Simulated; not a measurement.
# Zn2CSe2O: the cost of one run

Program: an electronic-structure code. Level of theory: DFT PBE+D3(BJ), scalar-relativistic, plane waves, PAW. These are calculated values, not measurements.

2 further runs of the same task are left out: 2 set aside as unsound or not needed.

## 1. The system as given

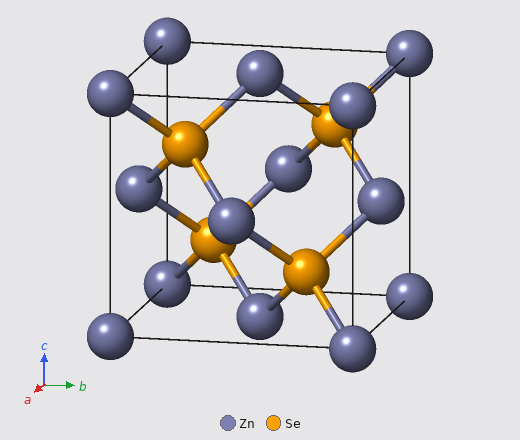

The starting structure, seen slightly off an axis (zinc blue, selenium orange). Atoms on the faces are drawn again on the opposite ones. The cell drawn here is the conventional one.

Structure file:

```
CELL_PARAMETERS angstrom
0.00000 2.83380 2.83380
2.83380 0.00000 2.83380
2.83380 2.83380 0.00000
ATOMIC_POSITIONS crystal
Zn 0.00000 0.00000 0.00000
Se 0.75000 0.75000 0.75000
```

The structure comes from the Crystallography Open Database.

## 7. Plan of the scan

Atoms count from 1 in the order of the input.

CO (O end down) is moved over the surface cell at a fixed height above a rigid substrate; the origin of the map has the adsorbate above Se3; the height is held at 2.70 Å.

First coordinate, position of O5 along the first surface vector, from above Se3: 6 values from 0.000 to 0.833, periodic. Second coordinate, position of O5 along the second surface vector, from above Se3: 6 values from 0.000 to 0.833, periodic.

Nothing else is relaxed. Points are written as (first, second).

The two vectors of the plane (Å): (3.999, 0.000, 0.000); (-1.999, 3.463, 0.000).

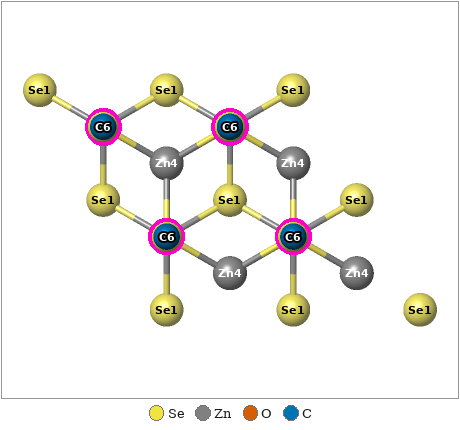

The geometry at (0/6, 0/6) of the map's two axes. Rings mark the moved atoms.

(The set-up runs are not shown.)

## 8. Point (0/6, 0/6) of the map's two axes

Contents of input.yaml:

```yaml
crystal:
  lattice:
    - [3.9986843265, 0.0, 0.0]
    - [-1.9993421632, 3.4629622084, 0.0]
    - [0.0, 0.0, 22.2791233801]
  atoms:
    - { symbol: Se, position: [0.0, 0.0, 0.1795402778] }
    - { symbol: Zn, position: [0.3333333333, 0.6666666667, 0.2161767292] }
    - { symbol: Se, position: [0.3333333333, 0.6666666667, 0.3379452257] }
    - { symbol: Zn, position: [0.6666666667, 0.3333333333, 0.304852911] }
    - { symbol: O, position: [0.3333333333, 0.6666666667, 0.4591349132] }
    - { symbol: C, position: [0.3333333333, 0.6666666667, 0.5107527431] }
basis:
  ecutwfc: 420
kpoints:
  mp_grid: { grid: [9, 9, 1] }
hamiltonian:
  xc: pbe
  pseudopotentials: { kind: paw, paw: { folder: soft_1 } }
  dispersion: d3bj
scf:
  occupations: { method: gaussian, width: 0.05 }
output:
  forces: true
  eigenvalues: true
efield:
  axis: 3
  dipole_correction: true
  ramp_width: 0.04
```

Started as:

```
dft run input.yaml --threads 1 --pin off --max-ram 3072MiB --backend cpu --events-out ev --progress --plain --runs-dir out
```

What time and memory should one allow on 1 thread of Intel Xeon Platinum 8488C (Sapphire Rapids), shared host?

About 13 s, with a peak of 0.56 GiB.
